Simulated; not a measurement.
# ZrH (quartet): one geometry, many settings at distance Zr1–H2 = 2.993 Å

Aim: run ZrH (quartet) at one geometry under a spread of methods and options, and see what each costs and gives.

The runs use an electronic-structure code, Gaussian basis; the settings change from run to run.

38 further runs of the same task are left out: 21 for a known fault of the program, 9 that didn't finish, 8 set aside as unsound or not needed. Runs told in other sessions of the task aren't counted.

## (1) What is computed

The geometry derives from a PBE0/def2-TZVP stationary point (not a proven minimum). One bond is set to the value named and the two fragments are kept rigid. No spin-orbit coupling is included. Elements past krypton take def2 core potentials.

2 atoms, charge 0, spin multiplicity 4.

Atoms are counted from 1 here; the program's logs count them from 0.

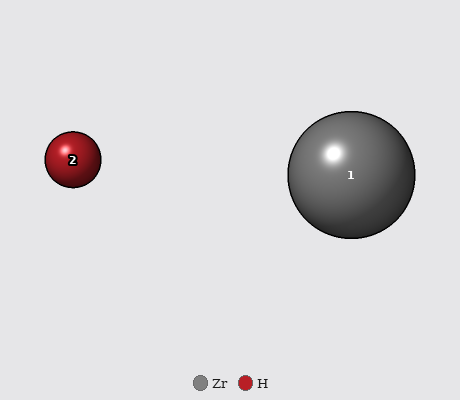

The geometry (zirconium grey, hydrogen red); atoms are numbered from 1 in the order of the file.

## (2) MRCISD+Q(relaxed)(3,5)/def2-SVP

File in.yaml:

```yaml
crystal:
  periodic: [false, false, false]
  atoms:
    - {symbol: Zr, position_ang: [0.000000, 0.000000, 0.000000]}
    - {symbol: H, position_ang: [0.000000, 0.000000, 2.993000]}
basis:
  gaussian: {orbitals: def2-SVP}
magnetization: {spin_polarized: false, initial_magnetization: 3}
correlation: {method: fic_mrcisd_q_relaxed, electrons: outside_noble_gas, active_space: {window: {electrons: 3, orbitals: 5}}}
```

Command:

```
$ dft run in.yaml --threads 1 --pin off --events-out ev --progress --plain --max-ram 2393MiB
```

Standard output:

```text
Functional definition: HF
  name "HF"
  cite "Fock, Z. Phys. 61, 126 (1930) doi:10.1007/BF01340294"
  parent pbe
  exchange = exact_x
  correlation = 0
381 factors; integrals over basis functions are off by at most 2.9e-4 eV
mean field evaluation 1: about -1275.4085 eV, gradient 9.1e0 eV
mean field evaluation 2: about -1275.4134 eV, gradient 9.1e0 eV
mean field evaluation 4: about -1276.6028 eV, gradient 1.8e0 eV
mean field evaluation 8: about -1276.6121 eV, gradient 6.2e-1 eV
mean field evaluation 16: about -1276.8100 eV, gradient 8.3e-5 eV
mean field evaluation 32: about -1277.2439 eV, gradient 3.8e-3 eV
mean field evaluation 64: about -1276.8100 eV, gradient 9.1e-7 eV
mean field evaluation 96: about -1275.7957 eV, gradient 7.4e0 eV
mean field evaluation 128: about -1274.6639 eV, gradient 1.1e1 eV
mean field evaluation 160: about -1277.1150 eV, gradient 4.3e-1 eV
mean field evaluation 192: about -1277.1812 eV, gradient 7.6e-1 eV
mean field evaluation 224: about -1277.2159 eV, gradient 7.2e-1 eV
mean field evaluation 256: about -1277.2436 eV, gradient 9.7e-2 eV
mean field evaluation 288: about -1277.1917 eV, gradient 2.4e0 eV
mean field evaluation 320: about -1277.2251 eV, gradient 4.2e-1 eV
mean field evaluation 352: about -1277.2243 eV, gradient 7.3e-2 eV
mean field evaluation 384: about -1277.2090 eV, gradient 1.2e-2 eV
mean field evaluation 416: about -1276.5888 eV, gradient 4.3e-4 eV
mean field evaluation 448: about -1276.7671 eV, gradient 3.6e-1 eV
mean field evaluation 480: about -1276.3578 eV, gradient 1.7e-6 eV
mean field -1277.24385911 eV, -46.9378460752 hartree, gradient 9.9e-6 eV, S^2 3.750000; 34 other end points of the search recorded, 0 dependent functions left out
reference -1277.20899965 eV, -46.9365650138 hartree; 8, 5 occupied and 28, 31 virtual orbitals, 381 factors
state -1277.29651285 eV, -46.9397810647 hartree
contracted CI cycle   1: correlation 0.00000000 eV, 0.0000000000 hartree, residual 6.85e0 eV
contracted CI cycle   2: correlation -1.17251990 eV, -0.0430893116 hartree, residual 2.00e0 eV
contracted CI cycle   3: correlation -1.34441886 eV, -0.0494064820 hartree, residual 1.13e0 eV
contracted CI cycle   4: correlation -1.39686777 eV, -0.0513339437 hartree, residual 6.59e-1 eV
contracted CI cycle   5: correlation -1.41661086 eV, -0.0520594890 hartree, residual 3.29e-1 eV
contracted CI cycle   6: correlation -1.42209004 eV, -0.0522608451 hartree, residual 2.21e-1 eV
contracted CI cycle   7: correlation -1.42403640 eV, -0.0523323726 hartree, residual 1.08e-1 eV
contracted CI cycle   8: correlation -1.42449386 eV, -0.0523491837 hartree, residual 6.10e-2 eV
contracted CI cycle   9: correlation -1.42466711 eV, -0.0523555505 hartree, residual 3.98e-2 eV
contracted CI cycle  10: correlation -1.42476045 eV, -0.0523589807 hartree, residual 3.50e-2 eV
contracted CI cycle  11: correlation -1.42482492 eV, -0.0523613501 hartree, residual 2.75e-2 eV
contracted CI cycle  12: correlation -1.42486835 eV, -0.0523629461 hartree, residual 2.17e-2 eV
contracted CI cycle  13: correlation -1.42490153 eV, -0.0523641655 hartree, residual 1.96e-2 eV
contracted CI cycle  14: correlation -1.42492393 eV, -0.0523649884 hartree, residual 1.50e-2 eV
contracted CI cycle  15: correlation -1.42493670 eV, -0.0523654579 hartree, residual 1.09e-2 eV
contracted CI cycle  16: correlation -1.42494279 eV, -0.0523656818 hartree, residual 6.76e-3 eV
contracted CI cycle  17: correlation -1.42494480 eV, -0.0523657557 hartree, residual 3.40e-3 eV
contracted CI cycle  18: correlation -1.42494527 eV, -0.0523657729 hartree, residual 1.82e-3 eV
contracted CI cycle  19: correlation -1.42494541 eV, -0.0523657780 hartree, residual 9.61e-4 eV
state -1277.29651285 eV, -46.9397810647 hartree; corrected -1278.91986765 eV, -46.9994382530 hartree
Total energy: -1278.91986765 eV, -46.9994382530 hartree
```

It took 12 s on 1 thread of Arm Neoverse V1, shared host.

From the report: 10 determinants; active occupations 1.00, 1.00, 1.00, 0.00, 0.00.

## (3) MP2 on ROHF/def2-TZVP

File in.yaml:

```yaml
crystal:
  periodic: [false, false, false]
  atoms:
    - {symbol: Zr, position_ang: [0.000000, 0.000000, 0.000000]}
    - {symbol: H, position_ang: [0.000000, 0.000000, 2.993000]}
basis:
  gaussian: {orbitals: def2-TZVP, fitting: {mean_field: def2-universal-jkfit}}
magnetization: {spin_polarized: false, initial_magnetization: 3}
correlation: {method: mp2, electrons: valence}
accuracy: high
scf: {lower_state_search: off}
```

Same command.

Standard output:

```text
Functional definition: HF
  name "HF"
  cite "Fock, Z. Phys. 61, 126 (1930) doi:10.1007/BF01340294"
  parent pbe
  exchange = exact_x
  correlation = 0
these checks for a lower state are left out or cut short: stability, starts, cluster_reference, orbital_swaps, neighbouring_geometries, increment
273 factors; integrals over basis functions are off by at most 1.1e0 eV
mean field evaluation 1: about -1275.6022 eV, gradient 9.5e0 eV
mean field evaluation 2: about -1276.6527 eV, gradient 7.9e0 eV
mean field evaluation 4: about -1277.0673 eV, gradient 1.1e0 eV
mean field evaluation 8: about -1277.2075 eV, gradient 6.9e-1 eV
mean field -1277.24946540 eV, -46.9380521027 hartree, gradient 2.2e-8 eV, S^2 3.750000; 0 other end points of the search recorded, 0 dependent functions left out
reference -1277.24946540 eV, -46.9380521027 hartree; 8, 5 occupied and 38, 41 virtual orbitals, 273 factors
second order -5.83498649 eV of doubles, -0.07511007 eV of singles
Total energy: -1283.15956196 eV, -47.1552441451 hartree
Checks for a lower state left out: stability, starts, cluster_reference, orbital_swaps, neighbouring_geometries, increment
```

Run time: 0.18 s. Hardware: 1 thread of Arm Neoverse V1, shared host.

## (4) BCCD(T)/def2-TZVP

File in.yaml:

```yaml
crystal:
  periodic: [false, false, false]
  atoms:
    - {symbol: Zr, position_ang: [0.000000, 0.000000, 0.000000]}
    - {symbol: H, position_ang: [0.000000, 0.000000, 2.993000]}
basis:
  gaussian: {orbitals: def2-TZVP}
magnetization: {spin_polarized: false, initial_magnetization: 3}
hamiltonian: {xc: {name: B3LYP}}
correlation: {method: bccd_t, electrons: outside_noble_gas}
```

Launched as before.

Standard output:

```text
Functional definition: B3LYP
  name "B3LYP"
  cite "Stephens, Devlin, Chabalowski & Frisch, J. Phys. Chem. 98, 11623 (1994) doi:10.1021/j100096a001"
  cite "Becke, Phys. Rev. A 38, 3098 (1988) doi:10.1103/PhysRevA.38.3098"
  cite "Lee, Yang & Parr, Phys. Rev. B 37, 785 (1988) doi:10.1103/PhysRevB.37.785"
  cite "Vosko, Wilk & Nusair, Can. J. Phys. 58, 1200 (1980) doi:10.1139/p80-159"
  parameter a0 = 0.2
  parameter ax = 0.72
  parameter ac = 0.81
  exchange = (1 - a0 - ax)*slater_x + ax*b88_x + a0*exact_x
  correlation = (1 - ac)*vwn_rpa_c + ac*lyp_c
414 factors; integrals over basis functions are off by at most 3.9e-4 eV
mean field evaluation 1: about -1289.5151 eV, gradient 1.3e1 eV
mean field evaluation 2: about -1289.5119 eV, gradient 1.3e1 eV
mean field evaluation 4: about -1290.6452 eV, gradient 6.7e0 eV
mean field evaluation 8: about -1290.8337 eV, gradient 1.9e-1 eV
mean field evaluation 16: about -1290.8328 eV, gradient 9.5e-3 eV
mean field evaluation 32: about -1289.5151 eV, gradient 1.3e1 eV
mean field evaluation 64: about -1290.8328 eV, gradient 1.6e-6 eV
mean field evaluation 96: about -1290.5487 eV, gradient 8.0e-1 eV
mean field evaluation 128: about -1291.1376 eV, gradient 7.6e-1 eV
mean field evaluation 160: about -1278.9201 eV, gradient 2.6e1 eV
mean field evaluation 192: about -1288.4747 eV, gradient 1.9e0 eV
mean field -1291.21586993 eV, -47.4513080024 hartree, gradient 2.3e-6 eV, S^2 3.750000; 13 other end points of the search recorded, 0 dependent functions left out
mean field evaluation 224: about -1277.4700 eV, gradient 2.8e-1 eV
mean field evaluation 256: about -1277.8612 eV, gradient 1.1e0 eV
mean field evaluation 288: about -1277.8715 eV, gradient 1.6e-1 eV
mean field evaluation 320: about -1277.8451 eV, gradient 1.8e0 eV
mean field evaluation 352: about -1277.8494 eV, gradient 2.8e-4 eV
4 core orbitals not correlated: weight in the atoms' cores, before any rotation towards them, 1.000 or more for the frozen orbitals, at most 0.000 for the correlated occupied ones
reference -1277.13423965 eV, -46.9338176345 hartree; 4, 1 occupied and 38, 41 virtual orbitals, 414 factors
second order -1.44338538 eV of doubles, -0.28853642 eV of singles
cycle   1  -1.84146235 eV  change   -1.2e-1 eV  update   9.8e-2
cycle   2  -1.95921537 eV  change   -1.2e-1 eV  update   5.0e-2
cycle   3  -2.06162870 eV  change   -1.0e-1 eV  update   2.9e-2
cycle   4  -2.06909097 eV  change   -7.5e-3 eV  update   1.3e-2
cycle   5  -2.07504870 eV  change   -6.0e-3 eV  update   9.1e-3
cycle   6  -2.07873028 eV  change   -3.7e-3 eV  update   7.1e-3
cycle   7  -2.07943997 eV  change   -7.1e-4 eV  update   5.3e-3
cycle   8  -2.08391065 eV  change   -4.5e-3 eV  update   4.2e-3
cycle   9  -2.08344885 eV  change    4.6e-4 eV  update   3.0e-3
cycle  10  -2.08300303 eV  change    4.5e-4 eV  update   1.9e-3
cycle  11  -2.08384466 eV  change   -8.4e-4 eV  update   1.1e-3
cycle  12  -2.08384843 eV  change   -3.8e-6 eV  update   8.7e-4
cycle  13  -2.08420866 eV  change   -3.6e-4 eV  update   7.5e-4
cycle  14  -2.08402345 eV  change    1.9e-4 eV  update   6.7e-4
cycle  15  -2.08422681 eV  change   -2.0e-4 eV  update   5.9e-4
cycle  16  -2.08447200 eV  change   -2.5e-4 eV  update   5.0e-4
cycle  17  -2.08466596 eV  change   -1.9e-4 eV  update   4.1e-4
cycle  18  -2.08483891 eV  change   -1.7e-4 eV  update   3.0e-4
cycle  19  -2.08485863 eV  change   -2.0e-5 eV  update   2.2e-4
cycle  20  -2.08489358 eV  change   -3.5e-5 eV  update   1.7e-4
cycle  21  -2.08492101 eV  change   -2.7e-5 eV  update   1.2e-4
cycle  22  -2.08494681 eV  change   -2.6e-5 eV  update   8.7e-5
cycle  23  -2.08499443 eV  change   -4.8e-5 eV  update   6.0e-5
cycle  24  -2.08500724 eV  change   -1.3e-5 eV  update   3.7e-5
cycle  25  -2.08502056 eV  change   -1.3e-5 eV  update   2.2e-5
cycle  26  -2.08501895 eV  change    1.6e-6 eV  update   1.3e-5
cycle  27  -2.08501746 eV  change    1.5e-6 eV  update   8.9e-6
cycle  28  -2.08501595 eV  change    1.5e-6 eV  update   5.4e-6
perturbative correction -0.07563881 eV, -0.0027796748 hartree
Total energy: -1279.29489441 eV, -47.0132202322 hartree
```

Run time: 18 s. Hardware: 1 thread of Arm Neoverse V1, shared host.

From the report: correlation -2.1607 eV; largest double amplitude 0.10.

## (5) CCSD on UHF/def2-TZVP

File in.yaml:

```yaml
crystal:
  periodic: [false, false, false]
  atoms:
    - {symbol: Zr, position_ang: [0.000000, 0.000000, 0.000000]}
    - {symbol: H, position_ang: [0.000000, 0.000000, 2.993000]}
basis:
  gaussian: {orbitals: def2-TZVP}
magnetization: {spin_polarized: true, initial_magnetization: 3}
correlation: {method: ccsd, electrons: outside_noble_gas}
```

Launched as before.

Standard output:

```text
Functional definition: HF
  name "HF"
  cite "Fock, Z. Phys. 61, 126 (1930) doi:10.1007/BF01340294"
  parent pbe
  exchange = exact_x
  correlation = 0
414 factors; integrals over basis functions are off by at most 3.9e-4 eV
mean field evaluation 1: about -1275.9882 eV, gradient 8.9e0 eV
mean field evaluation 2: about -1275.9949 eV, gradient 8.9e0 eV
mean field evaluation 4: about -1277.3225 eV, gradient 1.8e0 eV
mean field evaluation 8: about -1277.4568 eV, gradient 2.2e-1 eV
mean field evaluation 16: about -1277.5343 eV, gradient 6.1e-1 eV
mean field evaluation 32: about -1277.5921 eV, gradient 4.6e0 eV
mean field evaluation 64: about -1277.4597 eV, gradient 1.7e-5 eV
mean field evaluation 96: about -1277.8494 eV, gradient 7.5e-5 eV
mean field evaluation 128: about -1277.6980 eV, gradient 3.2e-3 eV
mean field evaluation 160: about -1277.8574 eV, gradient 1.9e-1 eV
mean field evaluation 192: about -1277.8479 eV, gradient 1.2e0 eV
mean field evaluation 224: about -1277.7185 eV, gradient 5.0e-1 eV
mean field evaluation 256: about -1277.8370 eV, gradient 1.1e0 eV
mean field evaluation 288: about -1277.8722 eV, gradient 7.2e-2 eV
mean field evaluation 320: about -1277.8538 eV, gradient 1.9e-1 eV
mean field evaluation 352: about -1276.7663 eV, gradient 2.3e0 eV
mean field evaluation 384: about -1277.8715 eV, gradient 4.6e-1 eV
mean field evaluation 416: about -1277.6980 eV, gradient 2.0e-3 eV
mean field evaluation 448: about -1277.5314 eV, gradient 1.7e-1 eV
mean field evaluation 480: about -1277.7865 eV, gradient 1.1e-1 eV
mean field evaluation 512: about -1277.8474 eV, gradient 1.5e-1 eV
mean field evaluation 544: about -1276.7824 eV, gradient 3.4e-1 eV
mean field evaluation 576: about -1276.7574 eV, gradient 5.5e-1 eV
mean field evaluation 608: about -1276.0835 eV, gradient 3.1e0 eV
mean field evaluation 640: about -1276.7638 eV, gradient 1.6e0 eV
mean field evaluation 672: about -1276.7991 eV, gradient 5.4e-1 eV
mean field evaluation 704: about -1276.7950 eV, gradient 1.8e-1 eV
mean field evaluation 736: about -1276.8069 eV, gradient 2.4e-1 eV
mean field evaluation 768: about -1276.1513 eV, gradient 2.3e-4 eV
mean field evaluation 800: about -1276.7043 eV, gradient 1.9e-2 eV
mean field evaluation 832: about -1276.7045 eV, gradient 4.0e-2 eV
mean field evaluation 864: about -1276.6594 eV, gradient 1.6e0 eV
mean field evaluation 896: about -1277.1143 eV, gradient 1.2e0 eV
mean field evaluation 928: about -1275.9666 eV, gradient 1.1e0 eV
mean field evaluation 960: about -1276.0726 eV, gradient 1.2e0 eV
mean field evaluation 992: about -1276.0014 eV, gradient 1.4e0 eV
mean field evaluation 1024: about -1275.5083 eV, gradient 2.2e0 eV
mean field evaluation 1056: about -1276.0205 eV, gradient 2.0e-1 eV
mean field evaluation 1088: about -1276.0114 eV, gradient 4.2e-2 eV
mean field -1277.87280771 eV, -46.9609595102 hartree, gradient 5.7e-6 eV, S^2 3.925556; 32 other end points of the search recorded, 0 dependent functions left out
determinant -1277.87280771 eV, -46.9609595102 hartree, with singles and doubles -1279.34171376 eV, -47.0149408117 hartree
determinant -1277.84936001 eV, -46.9600978230 hartree, with singles and doubles -1279.30986430 eV, -47.0137703657 hartree
determinant -1277.76776019 eV, -46.9570990849 hartree, with singles and doubles -1279.17526261 eV, -47.0088238449 hartree
determinant -1277.69799855 eV, -46.9545353918 hartree, with singles and doubles -1279.25396730 eV, -47.0117161888 hartree
determinant -1277.53260295 eV, -46.9484572157 hartree, with singles and doubles -1278.55898570 eV, -46.9861760859 hartree
determinant -1277.45967119 eV, -46.9457770231 hartree, with singles and doubles -1279.06977109 eV, -47.0049471031 hartree
determinant -1277.32531766 eV, -46.9408396216 hartree, with singles and doubles -1278.99891199 eV, -47.0023430790 hartree
determinant -1277.20080059 eV, -46.9362637040 hartree, with singles and doubles -1278.99221779 eV, -47.0020970718 hartree
determinant -1276.15126218 eV, -46.8976938789 hartree, with singles and doubles -1277.90410405 eV, -46.9621096292 hartree
determinant -1276.12387486 eV, -46.8966874132 hartree, with singles and doubles -1277.55280063 eV, -46.9491994668 hartree
determinant -1276.01481453 eV, -46.8926795199 hartree, with singles and doubles -1277.36036428 eV, -46.9421275615 hartree
determinant -1277.87280771 eV, -46.9609595102 hartree, with singles and doubles -1279.35678527 eV, -47.0154946794 hartree
determinant -1277.84936001 eV, -46.9600978230 hartree, with singles and doubles -1279.32542526 eV, -47.0143422202 hartree
determinant -1277.76776019 eV, -46.9570990849 hartree, with singles and doubles -1279.18255575 eV, -47.0090918626 hartree
determinant -1277.69799855 eV, -46.9545353918 hartree, with singles and doubles -1279.28409029 eV, -47.0128231884 hartree
determinant -1277.45967119 eV, -46.9457770231 hartree, with singles and doubles -1279.11876592 eV, -47.0067476298 hartree
determinant -1277.32531766 eV, -46.9408396216 hartree, with singles and doubles -1279.06982073 eV, -47.0049489273 hartree
determinant -1277.20080059 eV, -46.9362637040 hartree, with singles and doubles -1279.06001634 eV, -47.0045886224 hartree
4 core orbitals not correlated: weight in the atoms' cores, before any rotation towards them, 0.999 or more for the frozen orbitals, at most 0.000 for the correlated occupied ones
reference -1277.87280771 eV, -46.9609595102 hartree; 4, 1 occupied and 38, 41 virtual orbitals, 414 factors
second order -0.91102807 eV of doubles, -0.00000000 eV of singles
cycle   1  -1.48397702 eV  change    5.3e-7 eV  update   3.5e-6
Total energy: -1279.35678474 eV, -47.0154946598 hartree
```

It took 14 s on 1 thread of Arm Neoverse V1, shared host.

From the report: ⟨S²⟩ of the determinant 3.926 (pure quartet: 3.75); correlation -1.4840 eV; T1 0.071; largest double amplitude 0.10.

## (6) HF (UHF)/def2-TZVP

Changes to in.yaml since step 5:

```diff
@@ -8,2 +8,3 @@
 magnetization: {spin_polarized: true, initial_magnetization: 3}
-correlation: {method: ccsd, electrons: outside_noble_gas}
+hamiltonian: {xc: hf}
+output: {forces: true, orbitals: {seedname: orbitals}}
```

Same command.

Standard output:

```text
Functional definition: HF
  name "HF"
  cite "Fock, Z. Phys. 61, 126 (1930) doi:10.1007/BF01340294"
  parent pbe
  exchange = exact_x
  correlation = 0
414 factors; integrals over basis functions are off by at most 3.9e-4 eV
mean field evaluation 1: about -1275.9882 eV, gradient 8.9e0 eV
mean field evaluation 2: about -1275.9949 eV, gradient 8.9e0 eV
mean field evaluation 4: about -1277.3225 eV, gradient 1.8e0 eV
mean field evaluation 8: about -1277.4568 eV, gradient 2.2e-1 eV
mean field evaluation 16: about -1277.5343 eV, gradient 6.1e-1 eV
mean field evaluation 32: about -1277.4699 eV, gradient 2.7e-1 eV
mean field evaluation 64: about -1277.8552 eV, gradient 4.0e-2 eV
mean field evaluation 96: about -1277.8463 eV, gradient 9.8e-2 eV
mean field evaluation 128: about -1277.4692 eV, gradient 6.0e-1 eV
mean field evaluation 160: about -1277.8129 eV, gradient 3.3e-1 eV
mean field evaluation 192: about -1277.0466 eV, gradient 1.8e0 eV
mean field evaluation 224: about -1277.8493 eV, gradient 1.5e-2 eV
mean field evaluation 256: about -1277.3618 eV, gradient 1.7e0 eV
mean field evaluation 288: about -1277.7805 eV, gradient 1.3e-1 eV
mean field evaluation 320: about -1277.8493 eV, gradient 2.2e-2 eV
mean field evaluation 352: about -1276.7831 eV, gradient 2.7e-1 eV
mean field evaluation 384: about -1277.4596 eV, gradient 3.0e-2 eV
mean field evaluation 416: about -1271.4365 eV, gradient 9.1e0 eV
mean field evaluation 448: about -1277.8728 eV, gradient 7.0e-6 eV
mean field -1277.87280771 eV, -46.9609595102 hartree, gradient 6.9e-6 eV, S^2 3.925555; 9 other end points of the search recorded, 0 dependent functions left out
the calculation of the forces begins
reference -1277.87280771 eV, -46.9609595102 hartree; 8, 5 occupied and 38, 41 virtual orbitals, 414 factors
Total energy: -1277.87280771 eV, -46.9609595102 hartree
Atom 0 at     0.000000     0.000000     0.000000 Å, force    -0.000001     0.000000     1.283425 eV/Å
Atom 1 at     0.000000     0.000000     2.993000 Å, force     0.000001    -0.000000    -1.283425 eV/Å
Dipole moment:    -0.000002    -0.000000    -0.966419 e Å
```

Wall time 2 s (1 thread of Arm Neoverse V1, shared host).

From the report: ⟨S²⟩ of the determinant 3.926 (pure quartet: 3.75).

## (7) MP2 on UHF/def2-TZVP

Changes to in.yaml since step 6:

```diff
@@ -8,3 +8,2 @@
 magnetization: {spin_polarized: true, initial_magnetization: 3}
-hamiltonian: {xc: hf}
-output: {forces: true, orbitals: {seedname: orbitals}}
+correlation: {method: mp2, electrons: valence}
```

Same command.

Standard output:

```text
Functional definition: HF
  name "HF"
  cite "Fock, Z. Phys. 61, 126 (1930) doi:10.1007/BF01340294"
  parent pbe
  exchange = exact_x
  correlation = 0
414 factors; integrals over basis functions are off by at most 3.9e-4 eV
mean field evaluation 1: about -1275.9882 eV, gradient 8.9e0 eV
mean field evaluation 2: about -1275.9949 eV, gradient 8.9e0 eV
mean field evaluation 4: about -1277.3225 eV, gradient 1.8e0 eV
mean field evaluation 8: about -1277.4568 eV, gradient 2.2e-1 eV
mean field evaluation 16: about -1277.5343 eV, gradient 6.1e-1 eV
mean field evaluation 32: about -1277.5921 eV, gradient 4.6e0 eV
mean field evaluation 64: about -1277.8541 eV, gradient 2.1e-1 eV
mean field evaluation 96: about -1277.6980 eV, gradient 7.5e-6 eV
mean field evaluation 128: about -1277.7678 eV, gradient 5.4e-6 eV
mean field evaluation 160: about -1277.8727 eV, gradient 5.1e-2 eV
mean field evaluation 192: about -1277.6467 eV, gradient 1.8e0 eV
mean field evaluation 224: about -1277.7762 eV, gradient 9.3e-1 eV
mean field evaluation 256: about -1277.8726 eV, gradient 8.7e-2 eV
mean field evaluation 288: about -1277.8691 eV, gradient 1.4e-1 eV
mean field evaluation 320: about -1277.7578 eV, gradient 1.7e0 eV
mean field evaluation 352: about -1277.3079 eV, gradient 1.8e0 eV
mean field -1277.87280771 eV, -46.9609595102 hartree, gradient 5.7e-6 eV, S^2 3.925556; 28 other end points of the search recorded, 0 dependent functions left out
reference -1277.87280771 eV, -46.9609595102 hartree; 8, 5 occupied and 38, 41 virtual orbitals, 414 factors
second order -5.67344274 eV of doubles, -0.00000000 eV of singles
Total energy: -1283.54625045 eV, -47.1694546852 hartree
```

It took 2.9 s on 1 thread of Arm Neoverse V1, shared host.

From the report: ⟨S²⟩ of the determinant 3.926 (pure quartet: 3.75).

(Continued in part 2 of 2.)
